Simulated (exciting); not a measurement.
# Mg K-edge absorption of MgSe, all-electron BSE, part 3 of 3

Wanted: the near-edge spectrum and the bound core excitons at the Mg K edge of MgSe.

exciting sodium; X-ray absorption, core-level Bethe-Salpeter equation, exchange and statically screened direct term, Tamm-Dancoff, all-electron LAPW+lo LDA.

So far. Step 5 (Independent particles): Maxima (height): 4.7 eV (0.45), 7.5 eV (0.45), 11.9 eV (0.46), 16.7 eV (0.43) and 17.4 eV (0.43); 1 lower ones aren't listed. Against the singlet run the r.m.s. difference is 68 %. Moving the earlier curve by +3.9 eV leaves 40 %. The highest maximum lies at 11.9 eV (0.46), against 0.6 eV (1.00). Step 6 (Exchange alone): Maxima (height): 4.8 eV (0.45), 7.5 eV (0.45), 11.9 eV (0.46), 16.7 eV (0.43) and 17.4 eV (0.43); 1 lower ones aren't listed.

**8. Another input**

In this try the input is made faulty on purpose, to show what that does.

Input file input.xml:

```
<input>
  <title>MgSe</title>
  <structure speciespath="." autormt="false" epslat="1.0e-5">
    <crystal>
      <basevect>7.9774168758 0.0000000000 0.0000000000</basevect>
      <basevect>-3.9887084380 6.9086456711 0.0000000000</basevect>
      <basevect>0.0000000000 0.0000000000 12.8817297652</basevect>
    </crystal>
    <species speciesfile="Se.xml" rmt="2.300">
      <atom coord="0.3333333333 0.6666666667 0.3766877600"/>
      <atom coord="0.6666666667 0.3333333333 0.8766877600"/>
    </species>
    <species speciesfile="Mg.xml" rmt="2.300">
      <atom coord="0.3333333333 0.6666666667 0.9983122400"/>
      <atom coord="0.6666666667 0.3333333333 0.4983122400"/>
    </species>
  </structure>
  <groundstate do="skip" xctype="LDA_PW" ngridk="4 4 2" rgkmax="7" gmaxvr="14" nempty="8" swidth="0.001" maxscl="100" epsengy="1e-5"/>
  <xs xstype="BSE" ngridk="3 3 1" ngridq="3 3 1" vkloff="0 0 0" rgkmax="7" nempty="40" gqmax="3" lmaxapwwf="5" lmaxemat="2" broad="0.01654" tevout="true">
    <energywindow intv="45.501 47.118" points="440"/>
    <screening screentype="full" nempty="67"/>
    <BSE xas="true" xasspecies="2" xasatom="1" xasedge="K" bsetype="singlet" nstlxas="1 36"/>
    <qpointset>
      <qpoint>0 0 0</qpoint>
    </qpointset>
    <plan>
      <doonly task="xsgeneigvec"/>
      <doonly task="writepmatxs"/>
      <doonly task="scrgeneigvec"/>
      <doonly task="scrwritepmat"/>
      <doonly task="screen"/>
      <doonly task="scrcoulint"/>
      <doonly task="exccoulint"/>
    </plan>
  </xs>
</input>
```

Input file input.xml for the last start (plan only):

```
  <plan>
    <doonly task="bse"/>
  </plan>
```

On the command line:

```sh
OMP_NUM_THREADS=1 mpirun -n 2 exciting
OMP_NUM_THREADS=2 exciting
```

Numbers of over 12 decimals in the logs are rounded to 6 here.

Log:

```text
| EXCITING SODIUM started for task xsgeneigvec ( 301)                          =
One-shot GS runs for BSE calculations
One-shot GS runs for k+qmt/2 grids
Info(xsgeneigvec): Generating eigenvectors for Q-point      1
Info(xsgeneigvec): Generation of eigenvectors finished
| EXCITING SODIUM started for task writepmatxs ( 320)                          =
Info(writepmatxs): Momentum matrix elements finished
| EXCITING SODIUM started for task scrgeneigvec ( 401)                         =
One-shot GS runs for BSE calculations
One-shot GS runs for k+qmt/2 grids
[...]
Info(setup_bse_block): Setting up RR part of hamiltonian
Info(setup_bse_block): Singlet spin state
Info(bse): Diagonalizing RR Hamiltonian (TDA)
Info(bse): Invoking Lapack routine ZHEEVR
       648 eigen solutions found in the interval:
         i1=       1 i2=     648
Info(bse): Writing excition energies and oscillator strengths to text file.
Info(makespectrum_dist): Making spectrum using formula for coupling with time reversed AR basis.
Info(makespectrum_dist): Using formalism for vanishing momentum transfer.
Info(writederived): Writing quantities derived from the macroscopic dielectric function.
Info(bselauncher): Spectrum finished for iqmt=  1
Info(bselauncher): All done for BSE type singlet
```

Elapsed: 5.5 min, on 2 MPI ranks of Arm Neoverse V1, shared host.

The input has a fault: a coarse mesh through the zone centre samples only symmetric points. In all it changes the k mesh from 4×4×2 to 3×3×1 and mesh offset from shifted to 0 0 0. The spectrum differs from the singlet run by 38 % r.m.s. The highest maximum lies at 3.2 eV (1.26), against 0.6 eV (1.00). The first bright state moves from 0.48 to 0.79 eV. The lowest bare transition of this run lies at 0.00 eV, against 1.04. A coarse mesh samples few band energies, and it inflates the long-range part of the attraction. Symmetric points repeat the same band energies.

| E (eV) | first run | this run |
| --- | --- | --- |
| -3.0 | 0.03 | 0.03 |
| -2.0 | 0.05 | 0.04 |
| -1.0 | 0.10 | 0.08 |
| 0.0 | 0.40 | 0.27 |
| 1.0 | 0.77 | 0.85 |
| 2.0 | 0.64 | 0.50 |
| 3.0 | 0.65 | 1.04 |
| 4.0 | 0.45 | 0.48 |
| 5.0 | 0.38 | 0.43 |
| 6.0 | 0.40 | 0.38 |
| 7.0 | 0.32 | 0.30 |
| 8.0 | 0.31 | 0.18 |
| 9.0 | 0.34 | 0.14 |
| 10.0 | 0.37 | 0.28 |
| 11.0 | 0.29 | 0.52 |
| 12.0 | 0.20 | 0.27 |
| 13.0 | 0.23 | 0.21 |
| 14.0 | 0.23 | 0.16 |
| 15.0 | 0.25 | 0.12 |
| 16.0 | 0.26 | 0.11 |
| 17.0 | 0.21 | 0.16 |
| 18.0 | 0.19 | 0.20 |

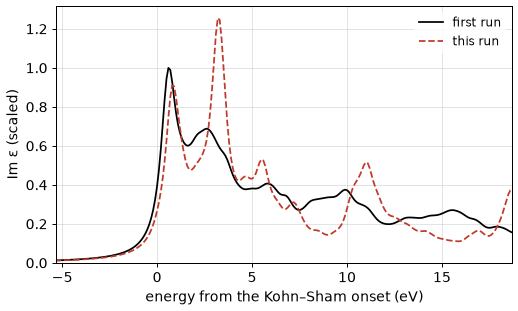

This run beside the first singlet run.

**9. The levels of theory side by side**

| level | curve passes 0.15 (eV) | highest maximum (eV) | its height |
| --- | --- | --- | --- |
| IP | 1.7 | 11.9 | 0.46 |
| RPA | 1.7 | 11.9 | 0.46 |
| singlet | -0.6 | 0.6 | 1.00 |

| E (eV) | IP | RPA | singlet |
| --- | --- | --- | --- |
| -3.0 | 0.01 | 0.01 | 0.03 |
| -2.0 | 0.01 | 0.01 | 0.05 |
| -1.0 | 0.02 | 0.02 | 0.10 |
| 0.0 | 0.03 | 0.03 | 0.40 |
| 1.0 | 0.07 | 0.07 | 0.77 |
| 2.0 | 0.19 | 0.19 | 0.64 |
| 3.0 | 0.23 | 0.23 | 0.65 |
| 4.0 | 0.35 | 0.35 | 0.45 |
| 5.0 | 0.44 | 0.44 | 0.38 |
| 6.0 | 0.37 | 0.37 | 0.40 |
| 7.0 | 0.43 | 0.42 | 0.32 |
| 8.0 | 0.37 | 0.37 | 0.31 |
| 9.0 | 0.34 | 0.34 | 0.34 |
| 10.0 | 0.34 | 0.34 | 0.37 |
| 11.0 | 0.43 | 0.43 | 0.29 |
| 12.0 | 0.46 | 0.46 | 0.20 |
| 13.0 | 0.32 | 0.32 | 0.23 |
| 14.0 | 0.32 | 0.32 | 0.23 |
| 15.0 | 0.33 | 0.33 | 0.25 |
| 16.0 | 0.36 | 0.36 | 0.26 |
| 17.0 | 0.42 | 0.42 | 0.21 |
| 18.0 | 0.36 | 0.36 | 0.19 |

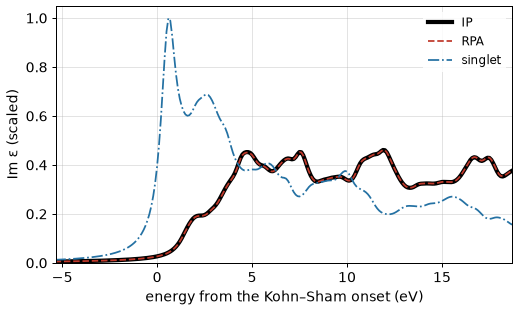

The spectrum at each level.

**10. Outcome**

| Property | Result |
| --- | --- |
| absorber and edge | Mg K, atom 3 |
| surroundings | 4 Se at 2.57 Å (tetrahedral, site symmetry 3m) |
| first bright state | 0.48 eV from the Kohn–Sham onset, on this mesh |
| highest maximum | 0.6 eV |
| cost of the BSE run | 22 min on 2 MPI ranks of Arm Neoverse V1, shared host; the last task ran on as many threads |

What this shows: Is a core exciton bound? Undecided on this mesh: the first bright state (over 5 % of the brightest) lies at 0.48 eV from the Kohn–Sham onset and at -0.56 eV from the lowest bare transition of its own mesh; weaker or dark states reach down to -0.57 eV. Exchange alone changes the independent-particle spectrum by 0.3 % r.m.s. A mesh of 32 points doesn't converge binding energies, and fine structure above the first lines is partly noise of the mesh. The kernel cutoff is low for a compact core orbital, so the effect of exchange is a lower bound. The zero comes from the unshifted 4×4×2 ground-state mesh; it is exact only where the band minimum lies on that mesh. The Kohn–Sham onset, 1250 eV, is no photon energy (tabulated edge of the element: 1303 eV): the scale needs a rigid shift. Bands and screening come from semilocal DFT, whose small gap overscreens. Vibrations and energy-dependent lifetimes are left out. The structure is a Materials Project entry, computed there, and may be a hypothetical form.

[Banner, clock and machine lines of the logs are left out without a mark of their own.]

[Logs are printed without paths, hosts, clocks, repeated set-up lines and the standing remarks that a program may print on its own settings, such as how far it seeks lower states.]

[Hosts, paths, dates, database ids (printed as entryN), source tags and the programs' standing remarks are cut or masked in the printed files.]
